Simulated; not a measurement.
**Zn (P6_3/mmc, 2 atoms in the cell): phonons and vibrational spectra**

Task: relax Zn (P6_3/mmc, 2 atoms in the cell), then find its harmonic phonons.

Main program and level: unnamed code; DFT PBEsol, scalar-relativistic, plane waves, PAW; PAW set soft_1.

The database entry behind the starting cell differs from later determinations by our own check (about 0.3 % long), so it need not match the best structure at ambient conditions.

### 1. Set-up

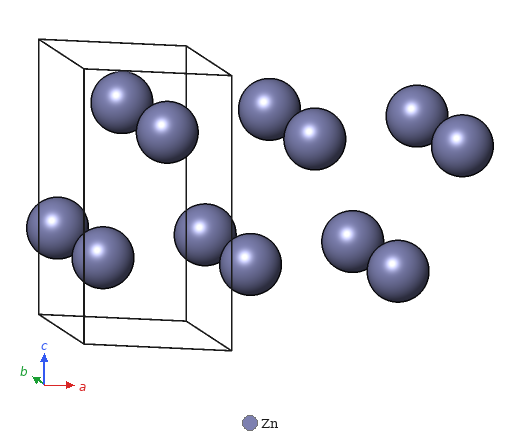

The starting structure, seen slightly off an axis (zinc blue). 3×2×1 cells are drawn.

### 2. Bringing the structure to rest

Harmonic phonons are second derivatives at a point where the forces vanish, and they are wanted at zero stress, so atoms and cell are relaxed first.

File input.yaml:

```yaml
crystal:
  lattice:
    - [2.67, 0.0, 0.0]
    - [-1.335, 2.3122878281, 0.0]
    - [0.0, 0.0, 4.966]
  atoms:
    - { symbol: Zn, position: [0.3333333333, 0.6666666667, 0.25] }
    - { symbol: Zn, position: [0.6666666667, 0.3333333333, 0.75] }
kpoints:
  mp_grid: { grid: [21, 21, 10] }
hamiltonian:
  xc: pbesol
  pseudopotentials: { kind: paw, paw: { folder: soft_1 }, xc_functional: pbe }
scf:
  occupations: { method: gaussian, width: 0.1 }
output:
  forces: true
  stress: true
  eigenvalues: true
  write_density: true
  write_potential: true
  elf: true
  volumetric_format: npy
relax:
  adjacent_minimum: "off"
  f_tol: 0.005
  max_steps: 80
  cell: { stress_tol: 0.05 }
```

Command:

```sh
> dft run input.yaml --threads 8 --pin off --max-ram 15360MiB --backend cpu --events-out ev --progress --plain --runs-dir out
```

Numbers of over 12 decimals in the logs are rounded to 6 here.

Output:

```text
Engine: dft, x86_64-unknown-linux-gnu
Pseudopotentials: kind: paw
Pseudopotential: Zn, paw, valence charge 12, recommended cutoff 420 eV (normal), soft_1/Zn.paw
Functional definition: PBEsol
  exchange = pbesol_x
  correlation = pbesol_c
Crystal: 2 atoms, lattice volume = 30.659 Å³
Basis set: ecut = 420 eV, 623 PW (Γ), exchange–correlation on 36×36×72 points (8 copies of the dense FFT grid, shifted against one another)
Bands: 16, of which v1, the nominal top of the filled ones, is band 12 counted from 1 (11 counted from 0)
Symmetry: 24 space group operations
Space group: P63/mmc (ITA 194), of the structure as read, at distance tolerance 3.1e-5 Å
k-points: 288 of 4410
Non-local potential: Zn, projectors of the file, l = 0: 2, l = 1: 2, l = 2: 3, l = 3: 1
PAW form: soft (Blöchl's): semilocal exchange-correlation on the pseudo side does not see the compensation charge
PAW frozen core: Zn, regenerated for the run's functional, and the local potential with it (the file was generated under x = pbe(κ = 0.804, μ = 0.219515), c = pbe(β = 0.066725))
PAW one-centre angular grid: Zn, 590 points (default); XC on 64 Gauss nodes
Initial density: superposition of atomic densities (chi_scale 0.1, normalization cell)
Initial wavefunctions: pseudopotential atomic-orbital guess
Functional: x = pbesol(κ = 0.804, μ = 0.123457), c = pbesol(β = 0.046)
SCF iter   1: F=—  HF=-6562.032830 eV  |F-HF|=—  |Δ(HF+E_count)|=         —  Δρ=6.05e-2  dr2=8.84e-1  ethr=3.10e-3  ⟨swp⟩=6.0  Hψ=27157  notcnv=0
preconditioner: auto → none  [metal: Δε(μ)=0.019 eV  Ē_g=12.246 eV  σ=0.100 eV  W_gap=0.11  n_scr=4 (ndim 8)  ℏωp=32.9 eV  f_vac=0.000  D(μ)=0.57/eV (n_scr^D=2)  sad-step TF]
SCF iter   2: F=—  HF=-6561.816982 eV  |F-HF|=—  |Δ(HF+E_count)|=   2.16e-1  Δρ=2.30e-2  dr2=8.22e-2  ethr=3.10e-3  ⟨swp⟩=2.0  Hψ=11323  notcnv=0  defer=10
SCF iter   3: F=—  HF=-6561.770010 eV  |F-HF|=—  |Δ(HF+E_count)|=   4.70e-2  Δρ=1.01e-2  dr2=2.34e-2  ethr=3.42e-4  ⟨swp⟩=2.0  Hψ=11085  notcnv=0  defer=10
SCF iter   4: F=—  HF=-6561.767662 eV  |F-HF|=—  |Δ(HF+E_count)|=   2.35e-3  Δρ=4.86e-3  dr2=2.18e-3  ethr=9.76e-5  ⟨swp⟩=2.2  Hψ=8158  notcnv=0  defer=10
SCF iter   5: F=—  HF=-6561.768435 eV  |F-HF|=—  |Δ(HF+E_count)|=   7.72e-4  Δρ=6.23e-4  dr2=3.98e-5  ethr=9.08e-6  ⟨swp⟩=2.0  Hψ=7845  notcnv=0  defer=10
SCF iter   6: F=—  HF=-6561.768441 eV  |F-HF|=—  |Δ(HF+E_count)|=   6.48e-6  Δρ=6.99e-5  dr2=5.47e-7  ethr=1.66e-7  ⟨swp⟩=2.0  Hψ=8012  notcnv=0  defer=10
SCF iter   7: F=-6561.768441 eV  HF=-6561.768441 eV  |F-HF|=6.01e-10  |Δ(HF+E_count)|=   7.37e-8  Δρ=3.63e-6  dr2=1.62e-9  ethr=4.17e-10  ⟨swp⟩=10.3  Hψ=35911  notcnv=0
SCF 1 converged in 7 iterations: F = -6561.768441 eV  dr2 = 1.62e-9
  greatest PAW one-centre occupation: 0.981 electrons in one spin orbital (limit 2), on the Zn atom at site 1 (counted from 0), in its partial waves of l = 2
relax step   1: F+E_penalty+E_count = -6561.76844114 eV  Δ(F+E_penalty+E_count) = +0.000e0 eV  max|allowed force component| = 5.551e-17 eV/Å  Δτ_max = 0.0000 Å  P = -5.846 GPa  Ω = 30.659 Å³  (7 SCF iters, dr2 threshold 1.00e-7 eV, accepted)
Crystal: 2 atoms, lattice volume = 28.891 Å³
Basis set: ecut = 420 eV, 563 PW (Γ), exchange–correlation on 36×36×72 points (8 copies of the dense FFT grid, shifted against one another)
Initial density: handed on by an earlier stage of this run
Initial wavefunctions: those handed on with the density
iter 1 solved again at ethr=3.20e-5 eV; its pass at ethr=3.10e-3 eV (dr2=7.67e-3 eV) is discarded
SCF iter   1: F=—  HF=-6561.814671 eV  |F-HF|=—  |Δ(HF+E_count)|=         —  Δρ=6.52e-3  dr2=8.03e-3  ethr=3.20e-5  ⟨swp⟩=1.0  Hψ=30139  notcnv=0
preconditioner: auto → none  [metal: Δε(μ)=0.012 eV  Ē_g=13.330 eV  σ=0.100 eV  W_gap=0.07  n_scr=4 (ndim 8)  ℏωp=33.8 eV  f_vac=0.000  D(μ)=0.55/eV (n_scr^D=2)]
SCF iter   2: F=—  HF=-6561.813223 eV  |F-HF|=—  |Δ(HF+E_count)|=   1.45e-3  Δρ=4.17e-3  dr2=2.05e-3  ethr=3.20e-5  ⟨swp⟩=2.0  Hψ=8980  notcnv=0
SCF iter   3: F=—  HF=-6561.812236 eV  |F-HF|=—  |Δ(HF+E_count)|=   9.87e-4  Δρ=6.59e-4  dr2=8.40e-5  ethr=8.55e-6  ⟨swp⟩=2.0  Hψ=8040  notcnv=0
SCF iter   4: F=—  HF=-6561.812271 eV  |F-HF|=—  |Δ(HF+E_count)|=   3.55e-5  Δρ=2.64e-4  dr2=7.01e-6  ethr=3.50e-7  ⟨swp⟩=2.0  Hψ=9238  notcnv=0
SCF iter   5: F=-6561.812276 eV  HF=-6561.812276 eV  |F-HF|=6.83e-8  |Δ(HF+E_count)|=   4.65e-6  Δρ=2.47e-5  dr2=7.22e-8  ethr=8.33e-10  ⟨swp⟩=8.1  Hψ=39237  notcnv=0
SCF 2 converged in 5 iterations: F = -6561.812276 eV  dr2 = 7.22e-8
relax step   2: F+E_penalty+E_count = -6561.81227603 eV  Δ(F+E_penalty+E_count) = -4.383e-2 eV  max|allowed force component| = 2.776e-16 eV/Å  Δτ_max = 0.0000 Å  P = -1.562 GPa  Ω = 28.891 Å³  energy of the carried Pulay correction = +1.247e-3 eV  (5 SCF iters, dr2 threshold 2.00e-7 eV, accepted)
Crystal: 2 atoms, lattice volume = 28.378 Å³
iter 1 solved again at ethr=4.54e-6 eV; its pass at ethr=3.10e-3 eV (dr2=1.09e-3 eV) is discarded
SCF iter   1: F=—  HF=-6561.817210 eV  |F-HF|=—  |Δ(HF+E_count)|=         —  Δρ=2.47e-3  dr2=1.13e-3  ethr=4.54e-6  ⟨swp⟩=2.3  Hψ=30881  notcnv=0
preconditioner: auto → none  [metal: Δε(μ)=0.072 eV  Ē_g=13.533 eV  σ=0.100 eV  W_gap=0.37  n_scr=4 (ndim 8)  ℏωp=34.1 eV  f_vac=0.000  D(μ)=0.38/eV (n_scr^D=2)]
SCF iter   2: F=—  HF=-6561.817009 eV  |F-HF|=—  |Δ(HF+E_count)|=   2.01e-4  Δρ=1.42e-3  dr2=2.63e-4  ethr=4.54e-6  ⟨swp⟩=2.0  Hψ=7876  notcnv=0
SCF iter   3: F=—  HF=-6561.816892 eV  |F-HF|=—  |Δ(HF+E_count)|=   1.18e-4  Δρ=3.21e-4  dr2=2.63e-5  ethr=1.09e-6  ⟨swp⟩=2.0  Hψ=7650  notcnv=0
SCF iter   4: F=—  HF=-6561.816895 eV  |F-HF|=—  |Δ(HF+E_count)|=   3.16e-6  Δρ=8.34e-5  dr2=7.41e-7  ethr=1.09e-7  ⟨swp⟩=2.6  Hψ=7974  notcnv=0
SCF iter   5: F=-6561.816896 eV  HF=-6561.816896 eV  |F-HF|=6.87e-9  |Δ(HF+E_count)|=   7.23e-7  Δρ=6.73e-6  dr2=5.53e-9  ethr=8.33e-10  ⟨swp⟩=10.6  Hψ=40631  notcnv=0
SCF 3 converged in 5 iterations: F = -6561.816896 eV  dr2 = 5.53e-9
relax step   3: F+E_penalty+E_count = -6561.81689558 eV  Δ(F+E_penalty+E_count) = -4.620e-3 eV  max|allowed force component| = 5.921e-16 eV/Å  Δτ_max = 0.0000 Å  P = +0.361 GPa  Ω = 28.378 Å³  energy of the carried Pulay correction = +1.640e-3 eV  (5 SCF iters, dr2 threshold 2.00e-7 eV, accepted)
[...]
relax step   4: F+E_penalty+E_count = -6561.81701131 eV  Δ(F+E_penalty+E_count) = -1.157e-4 eV  max|allowed force component| = 7.401e-17 eV/Å  Δτ_max = 0.0000 Å  P = -0.003 GPa  Ω = 28.597 Å³  energy of the carried Pulay correction = +1.481e-3 eV  (5 SCF iters, dr2 threshold 2.00e-7 eV, accepted)
[...]
relax step   5: F+E_penalty+E_count = -6561.81723202 eV  Δ(F+E_penalty+E_count) = -2.207e-4 eV  max|allowed force component| = 4.557e-16 eV/Å  Δτ_max = 0.0000 Å  P = -0.030 GPa  Ω = 28.556 Å³  energy of the carried Pulay correction = +1.508e-3 eV  (4 SCF iters, dr2 threshold 2.00e-7 eV, accepted)
Initial wavefunctions: pseudopotential atomic-orbital guess (no wavefunctions were taken with the density)
iter 1 solved again at ethr=1.16e-7 eV; its pass at ethr=3.10e-3 eV (dr2=2.80e-5 eV) is discarded
SCF iter   1: F=—  HF=-6561.815697 eV  |F-HF|=—  |Δ(HF+E_count)|=         —  Δρ=2.47e-4  dr2=6.01e-6  ethr=1.16e-7  ⟨swp⟩=3.0  Hψ=39898  notcnv=0
preconditioner: auto → none  [metal: Δε(μ)=0.046 eV  Ē_g=13.525 eV  σ=0.100 eV  W_gap=0.25  n_scr=4 (ndim 8)  ℏωp=34.0 eV  f_vac=0.000  D(μ)=0.35/eV (n_scr^D=2)]
SCF iter   2: F=—  HF=-6561.815696 eV  |F-HF|=—  |Δ(HF+E_count)|=   1.48e-6  Δρ=3.24e-4  dr2=1.30e-5  ethr=2.51e-8  ⟨swp⟩=2.0  Hψ=8047  notcnv=0
SCF iter   3: F=—  HF=-6561.815700 eV  |F-HF|=—  |Δ(HF+E_count)|=   4.16e-6  Δρ=2.23e-4  dr2=7.60e-6  ethr=2.51e-8  ⟨swp⟩=2.0  Hψ=8070  notcnv=0
SCF iter   4: F=—  HF=-6561.815696 eV  |F-HF|=—  |Δ(HF+E_count)|=   3.99e-6  Δρ=7.63e-6  dr2=6.26e-9  ethr=2.51e-8  ⟨swp⟩=2.0  Hψ=7818  notcnv=0
SCF iter   5: F=—  HF=-6561.815695 eV  |F-HF|=—  |Δ(HF+E_count)|=   7.53e-7  Δρ=9.55e-7  dr2=8.93e-11  ethr=2.61e-11  ⟨swp⟩=2.5  Hψ=8098  notcnv=0
SCF iter   6: F=-6561.815695 eV  HF=-6561.815695 eV  |F-HF|=1.82e-12  |Δ(HF+E_count)|=  9.09e-13  Δρ=2.66e-8  dr2=6.85e-14  ethr=1.00e-12  ⟨swp⟩=6.3  Hψ=22284  notcnv=0
SCF 6 converged in 6 iterations: F = -6561.815695 eV  dr2 = 6.85e-14
relax step   6: F+E_penalty+E_count = -6561.81569505 eV  Δ(F+E_penalty+E_count) = +1.537e-3 eV  max|allowed force component| = 4.557e-16 eV/Å  Δτ_max = 0.0000 Å  P = -0.035 GPa  Ω = 28.556 Å³  stress off target by 3.93e-2 GPa  SCF on the basis re-selected at this cell (its energy is not comparable with the rows above)  (6 SCF iters)
basis re-selected at this cell: Δ(F+E_penalty+E_count) = +1.537e-3 eV, ΔP = -0.005 GPa vs the last step (what re-selecting the basis moved, of the pressure what is left beyond the Pulay correction that the steps carried, after the strain that the cell walked since its last selection, with what the two solves' SCF thresholds leave and, on support functions, any second-order correction that the steps lacked; it is no m [...]
SCF converged after 6 iterations
Free energy (F): -6561.815695 eV
Harris-Foulkes:  -6561.815695 eV  (|F-HF|=1.82e-12)
Internal energy: -6561.813927 eV  (E = F + TS)
E sigma→0 (E₀):  -6561.814811 eV
Entropy (-TS):   -0.001768 eV (-0.884 meV/atom)
Fermi energy:    11.793077 eV
--- Per-component energies (eV) ---
  E_band       = 111.388535
  E_kinetic    = 296.875583
  E_local      = -3442.450446  (includes V_loc(G=0)·N_el)
  E_nonlocal   = 1634.931409
  E_hartree    = 1279.358649
  E_xc         = -157.028474
  E_vxc        = -104.701204  (∫ρ·V_xc dr)
  E_paw        = -3715.466524  (= ΣΔE_a)
  E_vpaw       = -831.983605  (= ΣTr[D̂ρ^β])
  E_aug_tail   = -0.000511  (compensation charges beyond the density's cutoff)
  E_ewald      = -2459.628323
  E_core_change = 1.594712  (= ΣΔE_core)
  E_smearing   = -0.001768  (= −TS)
  E_closure    = 0.000000  (closes the sum)
  Σ components = -6561.815695   (vs F -6561.815695, Δ=0.00e0)
--- Forces (eV/Å), atoms counted from 1 ---
  atom   1  Zn     0.00000000    -0.00000000     0.00000000
  atom   2  Zn    -0.00000000     0.00000000    -0.00000000
  max |Σ_I F_I| component: 1.85e-17 eV/Å
--- Stress (GPa, compression-positive) ---
       -0.039297       0.000000      -0.000000
       -0.000000      -0.039297      -0.000000
       -0.000000      -0.000000      -0.026678
  P = ⅓ Tr σ = -0.0351 GPa (-0.351 kbar)
--- Band table (eV; the first three rows and the last of 288) ---
  k-point 0: bands = [... 8 lower, 4.4328, 4.6455, 4.6455, 7.7105, 8.5714, 25.1433, 28.9239, 30.3894]
  k-point 1: bands = [... 8 lower, 4.4398, 4.6417, 4.6417, 6.8487, 9.5706, 24.0415, 30.0645, 30.4517]
  k-point 2: bands = [... 8 lower, 4.4594, 4.6303, 4.6303, 5.8158, 11.0230, 22.0933, 30.6358, 30.6358]
  k-point 287: bands = [... 8 lower, 4.6251, 4.6251, 12.8170, 12.8170, 13.6726, 13.6726, 14.3094, 14.3094]
--- Relaxed structure (5 steps of the walk, 5 accepted, 1 SCFs on fresh bases) ---
  F+E_penalty+E_count = -6561.81569505 eV   max|allowed force component| = 4.557e-16 eV/Å   (the final SCF, on the basis selected at the relaxed cell)
  cell:  # Å, volume = 28.5562 Å³
    - [2.591011, 0, 0.0]
    - [-1.295506, 2.243882, 0]
    - [0.0, 0, 4.911684]
  atoms:
    - { symbol: Zn, position: [0.333333, 0.666667, 0.25] }
    - { symbol: Zn, position: [0.666667, 0.333333, 0.75] }
```

Run time: 10 s. Hardware: 8 threads of Intel Xeon at 2.70GHz, shared host; peak memory 0.52 GiB; 65 s of CPU time.

The steps of the relaxation:

```
step  energy less that of the first step (eV)  largest force component (eV/Å)  pressure (GPa)  volume (Å³)
   1                                   0.0000                          0.0000           -5.85        30.66
   2                                  -0.0438                          0.0000           -1.56        28.89
   3                                  -0.0485                          0.0000            0.36        28.38
   4                                  -0.0486                          0.0000            0.00        28.60
   5                                  -0.0488                          0.0000           -0.03        28.56
  6*                                  -0.0473                          0.0000           -0.04        28.56
```

Relaxation steps marked * repeat the geometry before them on a plane-wave basis chosen anew for their cell, so energy and pressure can jump there.

The run keeps the 24 symmetry operations that it works with, so distortions that break them were not tested.

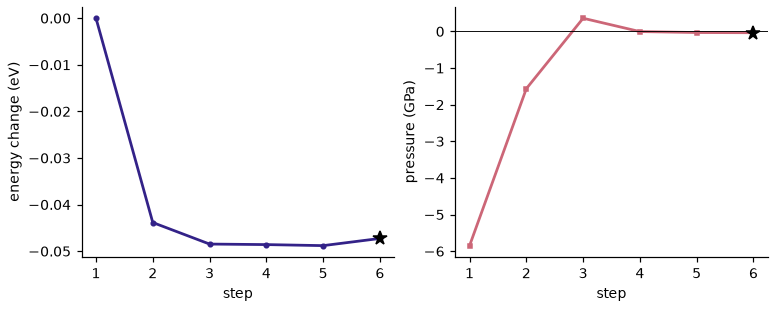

Energy and pressure along the relaxation. Stars mark steps on a basis chosen anew.

```
conventional cell, symmetrised  before  after  change
                         a (Å)   2.670  2.591  -3.0 %
                         b (Å)   2.670  2.591  -3.0 %
                         c (Å)   4.966  4.912  -1.1 %
              volume (Å³/atom)   15.33  14.28  -6.9 %
```

Final coordinates:

```
Zn
1.0
     2.59101    0.00000    0.00000
    -1.29551    2.24388    0.00000
     0.00000    0.00000    4.91168
Zn
2
Direct
  0.33333 0.66667 0.25000
  0.66667 0.33333 0.75000
```

Numbers from this step:

```yaml
pressure: -0.03509 GPa
volume_per_atom: 14.28 Å³
gap_on_the_k_mesh: 0 eV
```

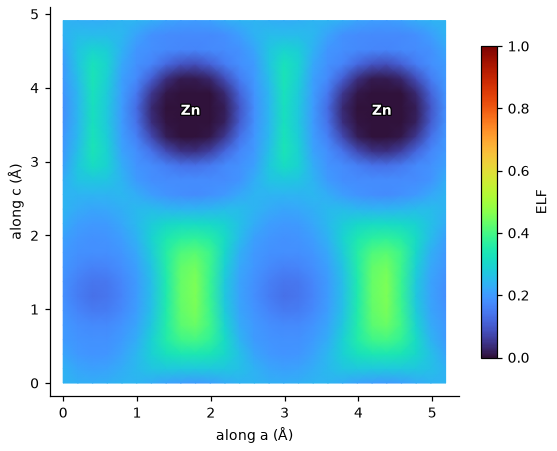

ELF in the ac plane at fractional y = 0.333, with atoms of Zn within 0.2 Å of it. It is the smooth field of the valence electrons, not physical close to the nuclei.

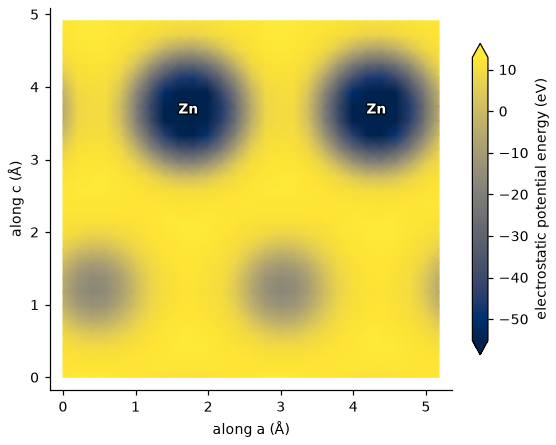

Electrostatic potential energy in the ac plane at fractional y = 0.333, with atoms of Zn within 0.2 Å of it. With pseudopotentials it is smooth inside the atoms' cores, unlike the true potential.

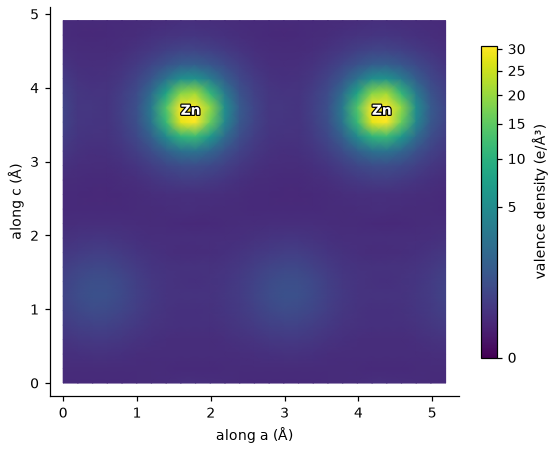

Valence density in the ac plane at fractional y = 0.333, with atoms of Zn within 0.2 Å of it. It is the smooth field of the valence electrons, not physical close to the nuclei. The colour scale is stretched toward low values.

In this step the volume went from 15.33 to 14.28 Å³/atom.

### 3. Tight relaxation

Phonons need a cell at rest on their own settings, so the relaxation is repeated with tight tolerances on forces and stress on the k mesh and occupations of the first response run.

File input.yaml:

```yaml
crystal:
  lattice:
    - [2.5910112996, 0.0, 0.0]
    - [-1.2955056498, 2.2438816069, 0.0]
    - [0.0, 0.0, 4.9116844426]
  atoms:
    - { symbol: Zn, position: [0.3333333333, 0.6666666667, 0.25] }
    - { symbol: Zn, position: [0.6666666667, 0.3333333333, 0.75] }
kpoints:
  mp_grid: { grid: [24, 24, 10] }
hamiltonian:
  xc: pbesol
  pseudopotentials: { kind: paw, paw: { folder: soft_1 }, xc_functional: pbe }
scf:
  occupations: { method: methfessel_paxton, width: 0.2 }
output:
  forces: true
  stress: true
  eigenvalues: true
relax:
  adjacent_minimum: "off"
  f_tol: 0.001
  max_steps: 60
  cell: { stress_tol: 0.01 }
```

Output:

```text
[...]
Crystal: 2 atoms, lattice volume = 28.556 Å³
Basis set: ecut = 420 eV, 563 PW (Γ), exchange–correlation on 36×36×72 points (8 copies of the dense FFT grid, shifted against one another)
Bands: 16, of which v1, the nominal top of the filled ones, is band 12 counted from 1 (11 counted from 0)
Symmetry: 24 space group operations
[...]
k-points: 366 of 5760
[...]
k-point 365: bands = [... 8 lower, 4.6728, 4.6728, 12.8180, 12.8180, 13.6969, 13.6969, 14.3145, 14.3145]
--- Relaxed structure (5 steps of the walk, 5 accepted, 1 SCFs on fresh bases) ---
[...]
cell:  # Å, volume = 28.4759 Å³
    - [2.595867, 0, 2.235181835528387e-19]
    - [-1.297933, 2.248087, -1.1175909177643554e-19]
    - [4.2371516672870747e-19, 0, 4.879581]
  atoms:
    - { symbol: Zn, position: [0.333333, 0.666667, 0.25] }
    - { symbol: Zn, position: [0.666667, 0.333333, 0.75] }
[key lines of the parts left out:]
SCF converged after 6 iterations
Free energy (F): -6561.815518 eV
Fermi energy:    11.764630 eV
P = ⅓ Tr σ = -0.0003 GPa (-0.003 kbar)
```

The job ended after 11 s (8 threads; peak memory 0.54 GiB; 69 s of CPU time).

Step by step:

```
step  energy less that of the first step (eV)  largest force component (eV/Å)  pressure (GPa)  volume (Å³)
   1                                   0.0000                          0.0000           -0.01        28.56
   2                                  -0.0002                          0.0000            0.04        28.51
   3                                  -0.0003                          0.0000           -0.18        28.52
   4                                  -0.0004                          0.0000            0.09        28.44
   5                                  -0.0004                          0.0000            0.00        28.48
  6*                                  -0.0003                          0.0000            0.00        28.48
```

Relaxation steps marked * repeat the geometry before them on a plane-wave basis chosen anew for their cell, so energy and pressure can jump there.

The run keeps the 24 symmetry operations that it works with, so distortions that break them were not tested.

```
conventional cell, symmetrised  before  after  change
                         a (Å)   2.591  2.596  +0.2 %
                         b (Å)   2.591  2.596  +0.2 %
                         c (Å)   4.912  4.880  -0.7 %
              volume (Å³/atom)   14.28  14.24  -0.3 %
```

The relaxed structure:

```xyz
2
Lattice="2.5959 0.0000 0.0000 -1.2979 2.2481 0.0000 0.0000 0.0000 4.8796" Properties=species:S:1:pos:R:3 pbc="T T T"
Zn    0.0000    1.4987    1.2199
Zn    1.2979    0.7494    3.6597
```

This step gave:

* pressure: -3.18e-4 GPa
* volume per atom: 14.24 Å³

The forces vanish by symmetry and the pressure is 0.000 GPa, within the tolerances set. The cell now holds 14.24 Å³/atom.

(Continued in part 2 of 2.)

[Logs are printed without paths, hosts, clocks, repeated set-up lines and the standing remarks that a program may print on its own settings, such as how far it seeks lower states.]

[Hosts, paths, dates, database ids (printed as entryN), source tags and the programs' standing remarks are cut or masked in the printed files.]
